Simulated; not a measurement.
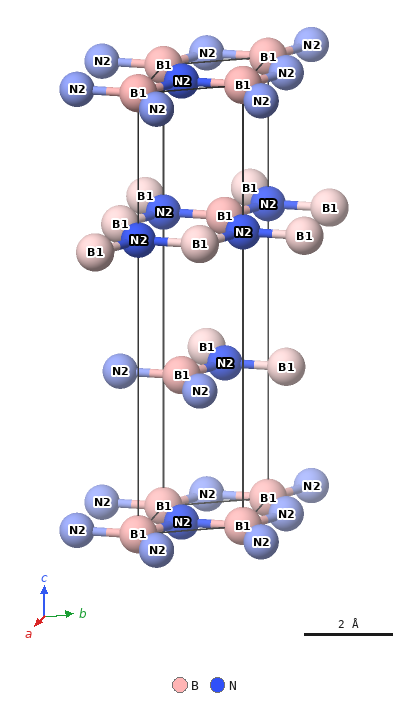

The input geometry (ball-and-stick view of the cell 3 times as large as that of the calculation, set on its symmetry axes, seen slightly off an axis; neighbours outside the cell are drawn fainter; atoms are numbered from 1 in the order of the input). Near neighbours in the crystal (not all of them lie inside the picture): B has 3 N at 1.45 Å; N has 3 B at 1.45 Å.

Geometry relaxation of BN (part 1 of 3)

System: BN (R3m, 2 atoms in the cell).
Method: DFT PBEsol, scalar-relativistic, plane waves, PAW, no spin polarisation.

The structure derives from a Materials Project entry. It belongs to a series of runs on one base structure; here: relaxed at 20 GPa. Figures and captions count atoms from 1; the log counts them from 0 in places.

Log:
```
basis.fft_grid_basis auto: the FFT boxes are laid along the combinations [[1, 0, -1], [0, 1, -1], [0, 0, 1]] of the cell's own vectors, 2.504, 2.504 and 3.782 Å long. The dense box has 18×18×27 points. Along the cell's own vectors, as sized, it would have 27×27×27, 2.25 times as many. Of the 6 symmetry operations that the crystal satisfies within crystal.symmetry.tolerance (time reversal apart; of a slab, those that keep its plane) the dense box along the cell's own vectors carries 6, and the one as laid loses 4 of those. basis.fft_grid_basis: typed keeps the cell's own vectors: state it where this run's energies or levels are differenced outside the engine with another run's, or held beside a run that keeps those vectors.
Engine: dft, x86_64-unknown-linux-gnu
Pseudopotentials: kind: paw
Pseudopotential: B, paw, valence charge 3, recommended cutoff 420 eV (normal), B.paw
Pseudopotential: N, paw, valence charge 5, recommended cutoff 420 eV (normal), N.paw
Functional definition: PBEsol
  exchange = pbesol_x
  correlation = pbesol_c
Crystal: 2 atoms, lattice volume = 18.980 Å³
Basis set: ecut = 420 eV, 371 PW (Γ), FFT grids on a1−a3, a2−a3, a3, exchange–correlation on 36×36×54 points (8 copies of the dense FFT grid, shifted against one another)
Bands: 8, of which v1, the nominal top of the filled ones, is band 4 counted from 1 (3 counted from 0)
Symmetry: 6 space group operations
Space group: R3m (ITA 160), of the structure as read, at distance tolerance 2.7e-5 Å
k-points: 189 of 1728 (time reversal used)
Non-local potential: B, projectors of the file, l = 0: 2, l = 1: 2, l = 2: 1
Non-local potential: N, projectors of the file, l = 0: 2, l = 1: 2, l = 2: 1
PAW form: soft (Blöchl's): semilocal exchange-correlation on the pseudo side does not see the compensation charge
PAW frozen core: B, regenerated for the run's functional, and the local potential with it (the file was generated under x = pbe(κ = 0.804, μ = 0.2195149727645171), c = pbe(β = 0.06672455060314922))
PAW frozen core: N, regenerated for the run's functional, and the local potential with it (the file was generated under x = pbe(κ = 0.804, μ = 0.2195149727645171), c = pbe(β = 0.06672455060314922))
PAW one-centre angular grid: B, 110 points (default); XC on 64 Gauss nodes
PAW one-centre angular grid: N, 110 points (default); XC on 64 Gauss nodes
Initial density: superposition of atomic densities (neutral atoms: chi_scale 0, normalization atom), corrected by the library's trained network
Initial wavefunctions: pseudopotential atomic-orbital guess
Functional: x = pbesol(κ = 0.804, μ = 0.12345679012345678), c = pbesol(β = 0.046)
SCF iter   1: F=—  HF=-533.782569 eV  |F-HF|=—  |Δ(HF+E_count)|=         —  Δρ=8.73e-3  dr2=1.29e-2  ethr=1.77e-3  ⟨swp⟩=3.9  Hψ=8530  notcnv=0  defer=300
preconditioner: auto → none  [insulator: Δε(μ)=4.153 eV  Ē_g=18.284 eV  n_scr=2 (ndim 8)  ℏωp=24.1 eV  f_vac=0.042  ε∞_Penn≈2.7]
SCF iter   2: F=—  HF=-533.779897 eV  |F-HF|=—  |Δ(HF+E_count)|=   2.67e-3  Δρ=3.09e-3  dr2=1.25e-3  ethr=1.61e-4  ⟨swp⟩=2.9  Hψ=3983  notcnv=0  defer=371
SCF iter   3: F=—  HF=-533.779606 eV  |F-HF|=—  |Δ(HF+E_count)|=   2.91e-4  Δρ=8.73e-4  dr2=7.73e-5  ethr=1.57e-5  ⟨swp⟩=2.3  Hψ=2498  notcnv=0  defer=371
SCF iter   4: F=—  HF=-533.779664 eV  |F-HF|=—  |Δ(HF+E_count)|=   5.85e-5  Δρ=1.29e-4  dr2=1.24e-6  ethr=9.66e-7  ⟨swp⟩=2.7  Hψ=2548  notcnv=0  defer=370
iter 5 did not close the SCF: its close was put off for the readings that it lacked (scf_convergence_deferred on its scf_iter line)
SCF iter   5: F=-533.779668 eV  HF=-533.779668 eV  |F-HF|=8.03e-8  |Δ(HF+E_count)|=   3.23e-6  Δρ=1.73e-5  dr2=1.39e-8  ethr=1.55e-8  ⟨swp⟩=2.7  Hψ=2166  notcnv=0  defer=372
SCF iter   6: F=-533.779668 eV  HF=-533.779668 eV  |F-HF|=3.33e-10  |Δ(HF+E_count)|=   8.66e-8  Δρ=9.98e-7  dr2=1.49e-10  ethr=1.73e-10  ⟨swp⟩=4.2  Hψ=7653  notcnv=0
SCF 1 converged in 6 iterations: F = -533.779668 eV  dr2 = 1.49e-10
  greatest PAW one-centre occupation: 0.795 electrons in one spin orbital (limit 2), on the N atom at site 1 (counted from 0), in its partial waves of l = 0
relax step   1: F+E_penalty+E_count = -533.77966776 eV  Δ(F+E_penalty+E_count) = +0.000e0 eV  max|allowed force component| = 5.720e-5 eV/Å  Δτ_max = 0.0000 Å  P = +0.005 GPa  Ω = 18.980 Å³  (6 SCF iters, dr2 threshold 1.00e-7 eV, accepted)
Crystal: 2 atoms, lattice volume = 17.717 Å³
Basis set: ecut = 420 eV, 341 PW (Γ), FFT grids on a1−a3, a2−a3, a3, exchange–correlation on 36×36×54 points (8 copies of the dense FFT grid, shifted against one another)
Initial density: handed on by an earlier stage of this run
Initial wavefunctions: those handed on with the density
iter 1 solved again at ethr=3.59e-4 eV; its pass at ethr=3.10e-3 eV (dr2=2.87e-2 eV) is discarded
SCF iter   1: F=—  HF=-533.778734 eV  |F-HF|=—  |Δ(HF+E_count)|=         —  Δρ=1.13e-2  dr2=2.96e-2  ethr=3.59e-4  ⟨swp⟩=1.0  Hψ=12454  notcnv=0  defer=6
preconditioner: auto → none  [insulator: Δε(μ)=4.297 eV  Ē_g=18.864 eV  n_scr=2 (ndim 8)  ℏωp=25.0 eV  f_vac=0.000  ε∞_Penn≈2.7]
SCF iter   2: F=—  HF=-533.769303 eV  |F-HF|=—  |Δ(HF+E_count)|=   9.43e-3  Δρ=5.02e-3  dr2=3.08e-3  ethr=3.59e-4  ⟨swp⟩=2.9  Hψ=2616  notcnv=0  defer=371
SCF iter   3: F=—  HF=-533.768567 eV  |F-HF|=—  |Δ(HF+E_count)|=   7.36e-4  Δρ=1.43e-3  dr2=3.93e-4  ethr=3.85e-5  ⟨swp⟩=2.2  Hψ=2500  notcnv=0  defer=371
SCF iter   4: F=—  HF=-533.768548 eV  |F-HF|=—  |Δ(HF+E_count)|=   1.86e-5  Δρ=3.85e-4  dr2=1.10e-5  ethr=4.92e-6  ⟨swp⟩=2.8  Hψ=2642  notcnv=0  defer=371
SCF iter   5: F=—  HF=-533.768557 eV  |F-HF|=—  |Δ(HF+E_count)|=   8.93e-6  Δρ=2.17e-5  dr2=7.00e-8  ethr=2.50e-9  ⟨swp⟩=5.3  Hψ=10304  notcnv=0
SCF iter   6: F=-533.768557 eV  HF=-533.768557 eV  |F-HF|=8.44e-10  |Δ(HF+E_count)|=   1.57e-8  Δρ=2.10e-6  dr2=2.92e-10  ethr=8.75e-10  ⟨swp⟩=2.2  Hψ=5499  notcnv=0
SCF 2 converged in 6 iterations: F = -533.768557 eV  dr2 = 2.92e-10
  greatest PAW one-centre occupation: 0.799 electrons in one spin orbital (limit 2), on the N atom at site 1 (counted from 0), in its partial waves of l = 0
relax step   2: F+E_penalty+E_count = -533.76855731 eV  Δ(F+E_penalty+E_count) = +1.111e-2 eV  max|allowed force component| = 1.079e-2 eV/Å  Δτ_max = 0.0001 Å  P = +8.180 GPa  Ω = 17.717 Å³  energy of the carried Pulay correction = +5.084e-3 eV  (6 SCF iters, dr2 threshold 2.00e-7 eV, accepted)
Crystal: 2 atoms, lattice volume = 16.645 Å³
Basis set: ecut = 420 eV, 311 PW (Γ), FFT grids on a1−a3, a2−a3, a3, exchange–correlation on 36×36×54 points (8 copies of the dense FFT grid, shifted against one another)
iter 1 solved again at ethr=2.21e-4 eV; its pass at ethr=3.10e-3 eV (dr2=1.77e-2 eV) is discarded
SCF iter   1: F=—  HF=-533.751282 eV  |F-HF|=—  |Δ(HF+E_count)|=         —  Δρ=9.20e-3  dr2=1.87e-2  ethr=2.21e-4  ⟨swp⟩=1.0  Hψ=12570  notcnv=0  defer=40
preconditioner: auto → none  [insulator: Δε(μ)=4.160 eV  Ē_g=19.166 eV  n_scr=2 (ndim 8)  ℏωp=25.7 eV  f_vac=0.000  ε∞_Penn≈2.8]
SCF iter   2: F=—  HF=-533.745937 eV  |F-HF|=—  |Δ(HF+E_count)|=   5.35e-3  Δρ=4.21e-3  dr2=2.01e-3  ethr=2.21e-4  ⟨swp⟩=2.9  Hψ=2598  notcnv=0  defer=371
SCF iter   3: F=—  HF=-533.745596 eV  |F-HF|=—  |Δ(HF+E_count)|=   3.41e-4  Δρ=1.32e-3  dr2=2.82e-4  ethr=2.51e-5  ⟨swp⟩=2.5  Hψ=2571  notcnv=0  defer=371
SCF iter   4: F=—  HF=-533.745616 eV  |F-HF|=—  |Δ(HF+E_count)|=   2.04e-5  Δρ=3.44e-4  dr2=8.09e-6  ethr=3.52e-6  ⟨swp⟩=2.9  Hψ=2634  notcnv=0  defer=371
SCF iter   5: F=—  HF=-533.745624 eV  |F-HF|=—  |Δ(HF+E_count)|=   7.31e-6  Δρ=1.50e-5  dr2=2.59e-8  ethr=2.50e-9  ⟨swp⟩=5.3  Hψ=10091  notcnv=0
SCF iter   6: F=-533.745624 eV  HF=-533.745624 eV  |F-HF|=3.62e-10  |Δ(HF+E_count)|=   1.29e-9  Δρ=2.07e-6  dr2=3.17e-10  ethr=3.24e-10  ⟨swp⟩=2.1  Hψ=5443  notcnv=0
SCF 3 converged in 6 iterations: F = -533.745624 eV  dr2 = 3.17e-10
  greatest PAW one-centre occupation: 0.801 electrons in one spin orbital (limit 2), on the N atom at site 1 (counted from 0), in its partial waves of l = 0
relax step   3: F+E_penalty+E_count = -533.74562371 eV  Δ(F+E_penalty+E_count) = +2.293e-2 eV  max|allowed force component| = 1.701e-2 eV/Å  Δτ_max = 0.0008 Å  P = +13.485 GPa  Ω = 16.645 Å³  energy of the carried Pulay correction = +9.750e-3 eV  (6 SCF iters, dr2 threshold 2.00e-7 eV, accepted)
Crystal: 2 atoms, lattice volume = 15.743 Å³
Basis set: ecut = 420 eV, 303 PW (Γ), FFT grids on a1−a3, a2−a3, a3, exchange–correlation on 36×36×54 points (8 copies of the dense FFT grid, shifted against one another)
iter 1 solved again at ethr=1.22e-4 eV; its pass at ethr=3.10e-3 eV (dr2=9.77e-3 eV) is discarded
SCF iter   1: F=—  HF=-533.725967 eV  |F-HF|=—  |Δ(HF+E_count)|=         —  Δρ=7.36e-3  dr2=1.03e-2  ethr=1.22e-4  ⟨swp⟩=1.0  Hψ=12762  notcnv=0  defer=171
preconditioner: auto → none  [insulator: Δε(μ)=3.930 eV  Ē_g=19.365 eV  n_scr=2 (ndim 8)  ℏωp=26.5 eV  f_vac=0.000  ε∞_Penn≈2.9]
SCF iter   2: F=—  HF=-533.723738 eV  |F-HF|=—  |Δ(HF+E_count)|=   2.23e-3  Δρ=3.57e-3  dr2=1.25e-3  ethr=1.22e-4  ⟨swp⟩=2.8  Hψ=2556  notcnv=0  defer=371
SCF iter   3: F=—  HF=-533.723700 eV  |F-HF|=—  |Δ(HF+E_count)|=   3.84e-5  Δρ=1.26e-3  dr2=2.02e-4  ethr=1.57e-5  ⟨swp⟩=2.8  Hψ=2596  notcnv=0  defer=371
SCF iter   4: F=—  HF=-533.723737 eV  |F-HF|=—  |Δ(HF+E_count)|=   3.66e-5  Δρ=2.92e-4  dr2=5.19e-6  ethr=2.53e-6  ⟨swp⟩=2.9  Hψ=2521  notcnv=0  defer=362
SCF iter   5: F=—  HF=-533.723741 eV  |F-HF|=—  |Δ(HF+E_count)|=   4.31e-6  Δρ=1.26e-5  dr2=9.75e-9  ethr=2.50e-9  ⟨swp⟩=5.2  Hψ=9613  notcnv=0
SCF iter   6: F=-533.723741 eV  HF=-533.723741 eV  |F-HF|=1.40e-10  |Δ(HF+E_count)|=   5.84e-9  Δρ=1.99e-6  dr2=3.53e-10  ethr=1.22e-10  ⟨swp⟩=1.0  Hψ=4612  notcnv=0
SCF 4 converged in 6 iterations: F = -533.723741 eV  dr2 = 3.53e-10
relax step   4: F+E_penalty+E_count = -533.72374101 eV  Δ(F+E_penalty+E_count) = +2.188e-2 eV  max|allowed force component| = 3.571e-2 eV/Å  Δτ_max = 0.0014 Å  P = +15.481 GPa  Ω = 15.743 Å³  energy of the carried Pulay correction = +1.396e-2 eV  (6 SCF iters, dr2 threshold 2.00e-7 eV, accepted)
Crystal: 2 atoms, lattice volume = 14.853 Å³
Basis set: ecut = 420 eV, 285 PW (Γ), FFT grids on a1−a3, a2−a3, a3, exchange–correlation on 36×36×54 points (8 copies of the dense FFT grid, shifted against one another)
iter 1 solved again at ethr=1.17e-4 eV; its pass at ethr=3.10e-3 eV (dr2=9.38e-3 eV) is discarded
SCF iter   1: F=—  HF=-533.682657 eV  |F-HF|=—  |Δ(HF+E_count)|=         —  Δρ=7.83e-3  dr2=9.71e-3  ethr=1.17e-4  ⟨swp⟩=1.0  Hψ=12808  notcnv=0  defer=241
preconditioner: auto → none  [insulator: Δε(μ)=3.713 eV  Ē_g=19.585 eV  n_scr=2 (ndim 8)  ℏωp=27.3 eV  f_vac=0.000  ε∞_Penn≈2.9]
SCF iter   2: F=—  HF=-533.680857 eV  |F-HF|=—  |Δ(HF+E_count)|=   1.80e-3  Δρ=3.79e-3  dr2=1.23e-3  ethr=1.17e-4  ⟨swp⟩=2.8  Hψ=2512  notcnv=0  defer=373
SCF iter   3: F=—  HF=-533.680873 eV  |F-HF|=—  |Δ(HF+E_count)|=   1.58e-5  Δρ=1.40e-3  dr2=2.07e-4  ethr=1.54e-5  ⟨swp⟩=2.9  Hψ=2583  notcnv=0  defer=373
SCF iter   4: F=—  HF=-533.680917 eV  |F-HF|=—  |Δ(HF+E_count)|=   4.42e-5  Δρ=2.78e-4  dr2=4.21e-6  ethr=2.59e-6  ⟨swp⟩=2.9  Hψ=2510  notcnv=0  defer=369
SCF iter   5: F=—  HF=-533.680921 eV  |F-HF|=—  |Δ(HF+E_count)|=   4.00e-6  Δρ=1.53e-5  dr2=1.43e-8  ethr=2.50e-9  ⟨swp⟩=4.8  Hψ=9267  notcnv=0
SCF iter   6: F=-533.680921 eV  HF=-533.680921 eV  |F-HF|=4.36e-10  |Δ(HF+E_count)|=   6.33e-9  Δρ=3.36e-6  dr2=5.86e-10  ethr=1.79e-10  ⟨swp⟩=1.6  Hψ=4659  notcnv=0
SCF 5 converged in 6 iterations: F = -533.680921 eV  dr2 = 5.86e-10
relax step   5: F+E_penalty+E_count = -533.68092125 eV  Δ(F+E_penalty+E_count) = +4.282e-2 eV  max|allowed force component| = 1.319e-2 eV/Å  Δτ_max = 0.0066 Å  P = +17.367 GPa  Ω = 14.853 Å³  energy of the carried Pulay correction = +1.832e-2 eV  (6 SCF iters, dr2 threshold 2.00e-7 eV, accepted)
Crystal: 2 atoms, lattice volume = 13.968 Å³
Basis set: ecut = 420 eV, 261 PW (Γ), FFT grids on a1−a3, a2−a3, a3, exchange–correlation on 36×36×54 points (8 copies of the dense FFT grid, shifted against one another)
iter 1 solved again at ethr=1.25e-4 eV; its pass at ethr=3.10e-3 eV (dr2=9.99e-3 eV) is discarded
SCF iter   1: F=—  HF=-533.598369 eV  |F-HF|=—  |Δ(HF+E_count)|=         —  Δρ=8.79e-3  dr2=1.02e-2  ethr=1.25e-4  ⟨swp⟩=1.0  Hψ=12728  notcnv=0  defer=311
preconditioner: auto → none  [insulator: Δε(μ)=3.484 eV  Ē_g=19.826 eV  n_scr=2 (ndim 8)  ℏωp=28.1 eV  f_vac=0.000  ε∞_Penn≈3.0]
SCF iter   2: F=—  HF=-533.596605 eV  |F-HF|=—  |Δ(HF+E_count)|=   1.76e-3  Δρ=4.12e-3  dr2=1.28e-3  ethr=1.25e-4  ⟨swp⟩=2.7  Hψ=2497  notcnv=0  defer=374
SCF iter   3: F=—  HF=-533.596637 eV  |F-HF|=—  |Δ(HF+E_count)|=   3.18e-5  Δρ=1.60e-3  dr2=2.19e-4  ethr=1.59e-5  ⟨swp⟩=2.7  Hψ=2460  notcnv=0  defer=374
SCF iter   4: F=—  HF=-533.596698 eV  |F-HF|=—  |Δ(HF+E_count)|=   6.12e-5  Δρ=2.64e-4  dr2=3.37e-6  ethr=2.74e-6  ⟨swp⟩=3.0  Hψ=2592  notcnv=0  defer=374
SCF iter   5: F=—  HF=-533.596701 eV  |F-HF|=—  |Δ(HF+E_count)|=   2.66e-6  Δρ=1.93e-5  dr2=2.55e-8  ethr=2.50e-9  ⟨swp⟩=4.3  Hψ=8825  notcnv=0
SCF iter   6: F=-533.596701 eV  HF=-533.596701 eV  |F-HF|=6.22e-10  |Δ(HF+E_count)|=   8.14e-9  Δρ=4.34e-6  dr2=7.58e-10  ethr=3.19e-10  ⟨swp⟩=2.0  Hψ=5219  notcnv=0
SCF 6 converged in 6 iterations: F = -533.596701 eV  dr2 = 7.58e-10
relax step   6: F+E_penalty+E_count = -533.59670100 eV  Δ(F+E_penalty+E_count) = +8.422e-2 eV  max|allowed force component| = 5.824e-2 eV/Å  Δτ_max = 0.0182 Å  P = +20.291 GPa  Ω = 13.968 Å³  energy of the carried Pulay correction = +2.285e-2 eV  (6 SCF iters, dr2 threshold 2.00e-7 eV, accepted)
Crystal: 2 atoms, lattice volume = 14.053 Å³
Basis set: ecut = 420 eV, 267 PW (Γ), FFT grids on a1−a3, a2−a3, a3, exchange–correlation on 36×36×54 points (8 copies of the dense FFT grid, shifted against one another)
iter 1 solved again at ethr=1.92e-6 eV; its pass at ethr=3.10e-3 eV (dr2=1.54e-4 eV) is discarded
SCF iter   1: F=—  HF=-533.607344 eV  |F-HF|=—  |Δ(HF+E_count)|=         —  Δρ=1.06e-3  dr2=1.38e-4  ethr=1.92e-6  ⟨swp⟩=2.0  Hψ=11130  notcnv=0  defer=371
preconditioner: auto → none  [insulator: Δε(μ)=3.440 eV  Ē_g=19.770 eV  n_scr=2 (ndim 8)  ℏωp=28.0 eV  f_vac=0.000  ε∞_Penn≈3.0]
SCF iter   2: F=—  HF=-533.607319 eV  |F-HF|=—  |Δ(HF+E_count)|=   2.54e-5  Δρ=4.48e-4  dr2=1.49e-5  ethr=1.73e-6  ⟨swp⟩=2.6  Hψ=2201  notcnv=0  defer=374
SCF iter   3: F=—  HF=-533.607321 eV  |F-HF|=—  |Δ(HF+E_count)|=   2.20e-6  Δρ=1.68e-4  dr2=2.59e-6  ethr=1.87e-7  ⟨swp⟩=2.4  Hψ=2321  notcnv=0  defer=374
SCF iter   4: F=-533.607321 eV  HF=-533.607321 eV  |F-HF|=7.92e-8  |Δ(HF+E_count)|=   5.48e-7  Δρ=4.71e-5  dr2=1.10e-7  ethr=2.50e-9  ⟨swp⟩=5.8  Hψ=9061  notcnv=0
SCF 7 converged in 4 iterations: F = -533.607321 eV  dr2 = 1.10e-7
relax step   7: F+E_penalty+E_count = -533.60732150 eV  Δ(F+E_penalty+E_count) = -1.062e-2 eV  max|allowed force component| = 8.831e-4 eV/Å  Δτ_max = 0.0061 Å  P = +19.945 GPa  Ω = 14.053 Å³  energy of the carried Pulay correction = +2.241e-2 eV  (4 SCF iters, dr2 threshold 2.00e-7 eV, accepted)
iter 1 solved again at ethr=3.90e-9 eV; its pass at ethr=3.10e-3 eV (dr2=3.12e-7 eV) is discarded
SCF iter   1: F=—  HF=-533.607342 eV  |F-HF|=—  |Δ(HF+E_count)|=         —  Δρ=7.89e-5  dr2=3.55e-7  ethr=3.90e-9  ⟨swp⟩=2.2  Hψ=10742  notcnv=0
preconditioner: auto → none  [insulator: Δε(μ)=3.446 eV  Ē_g=19.774 eV  n_scr=2 (ndim 8)  ℏωp=28.0 eV  f_vac=0.000  ε∞_Penn≈3.0]
SCF iter   2: F=—  HF=-533.607343 eV  |F-HF|=—  |Δ(HF+E_count)|=   1.44e-7  Δρ=3.41e-5  dr2=6.30e-8  ethr=3.90e-9  ⟨swp⟩=2.4  Hψ=2227  notcnv=0
SCF iter   3: F=-533.607343 eV  HF=-533.607343 eV  |F-HF|=1.68e-9  |Δ(HF+E_count)|=   3.44e-8  Δρ=1.40e-5  dr2=1.31e-8  ethr=2.48e-10  ⟨swp⟩=5.1  Hψ=7305  notcnv=0
SCF 8 converged in 3 iterations: F = -533.607343 eV  dr2 = 1.31e-8
relax step   8: F+E_penalty+E_count = -533.60734259 eV  Δ(F+E_penalty+E_count) = -2.110e-5 eV  max|allowed force component| = 1.522e-4 eV/Å  Δτ_max = 0.0001 Å  P = +20.004 GPa  Ω = 14.053 Å³  energy of the carried Pulay correction = +2.241e-2 eV  (3 SCF iters, dr2 threshold 1.98e-8 eV, accepted)
Basis set: ecut = 420 eV, 267 PW (Γ), FFT grids on a1−a3, a2−a3, a3, exchange–correlation on 36×36×48 points (8 copies of the dense FFT grid, shifted against one another)
Initial wavefunctions: pseudopotential atomic-orbital guess (no wavefunctions were taken with the density)
iter 1 solved again at ethr=1.11e-7 eV; its pass at ethr=3.10e-3 eV (dr2=8.90e-6 eV) is discarded
SCF iter   1: F=—  HF=-533.602209 eV  |F-HF|=—  |Δ(HF+E_count)|=         —  Δρ=6.42e-4  dr2=6.52e-6  ethr=1.11e-7  ⟨swp⟩=2.1  Hψ=12222  notcnv=0  defer=354
preconditioner: auto → none  [insulator: Δε(μ)=3.444 eV  Ē_g=19.774 eV  n_scr=2 (ndim 8)  ℏωp=28.0 eV  f_vac=0.000  ε∞_Penn≈3.0]
SCF iter   2: F=—  HF=-533.602225 eV  |F-HF|=—  |Δ(HF+E_count)|=   1.56e-5  Δρ=3.14e-4  dr2=1.60e-6  ethr=8.15e-8  ⟨swp⟩=2.4  Hψ=2246  notcnv=0  defer=69
SCF iter   3: F=—  HF=-533.602230 eV  |F-HF|=—  |Δ(HF+E_count)|=   5.01e-6  Δρ=8.53e-5  dr2=4.63e-7  ethr=2.00e-8  ⟨swp⟩=2.5  Hψ=2243  notcnv=0
SCF iter   4: F=—  HF=-533.602230 eV  |F-HF|=—  |Δ(HF+E_count)|=   2.76e-7  Δρ=8.37e-6  dr2=2.50e-9  ethr=5.78e-9  ⟨swp⟩=2.5  Hψ=2258  notcnv=0
SCF iter   5: F=—  HF=-533.602230 eV  |F-HF|=—  |Δ(HF+E_count)|=   3.67e-9  Δρ=7.69e-7  dr2=2.71e-11  ethr=3.13e-11  ⟨swp⟩=2.7  Hψ=2261  notcnv=0
SCF iter   6: F=-533.602230 eV  HF=-533.602230 eV  |F-HF|=3.41e-13  |Δ(HF+E_count)|=  3.35e-11  Δρ=6.13e-8  dr2=1.98e-13  ethr=1.00e-12  ⟨swp⟩=6.0  Hψ=7465  notcnv=0
SCF 9 converged in 6 iterations: F = -533.602230 eV  dr2 = 1.98e-13
relax step   9: F+E_penalty+E_count = -533.60223031 eV  Δ(F+E_penalty+E_count) = +5.112e-3 eV  max|allowed force component| = 4.104e-4 eV/Å  Δτ_max = 0.0000 Å  P = +19.392 GPa  Ω = 14.053 Å³  stress off target by 7.94e-1 GPa  SCF on the basis re-selected at this cell (its energy is not comparable with the rows above)  (6 SCF iters)
basis re-selected at this cell: Δ(F+E_penalty+E_count) = +5.112e-3 eV, ΔP = -0.612 GPa vs the last step (what re-selecting the basis moved, of the pressure what is left beyond the Pulay correction that the steps carried, after the strain that the cell walked since its last selection, with what the two solves' SCF thresholds leave and, on support functions, any second-order correction that the steps lacked; it is no measure of the basis error at this ecutwfc). The dense FFT grid was sized anew with the basis: this SCF ran on 18×18×24 points, the steps before it on 18×18×27, so part of this shift can come from that change (see relax.cell in the input reference). This SCF's stress stands 7.94e-1 GPa from its target on what of the cell is left free (relax.cell.stress_tol is 2.00e-2 GPa) and its largest allowed force component is 4.10e-4 eV/Å (relax.f_tol is 1.00e-3 eV/Å): not within both, so this SCF does not close the relaxation
Crystal: 2 atoms, lattice volume = 13.970 Å³
Basis set: ecut = 420 eV, 261 PW (Γ), FFT grids on a1−a3, a2−a3, a3, exchange–correlation on 36×36×48 points (8 copies of the dense FFT grid, shifted against one another)
iter 1 solved again at ethr=1.78e-6 eV; its pass at ethr=3.10e-3 eV (dr2=1.42e-4 eV) is discarded
```

Run time: the PBEsol cell relaxation behind this (2 atoms in its input) took 92 s of wall time on one thread of Intel Xeon at 2.5 GHz (Skylake/Cascade Lake), with a peak memory of 0.35 GiB. Command: `dft run input.yaml --threads 1 --pin off --max-ram 3072MiB --backend cpu --events-out ev --progress --plain --runs-dir out`. The host was shared with other jobs. The program was a development build.
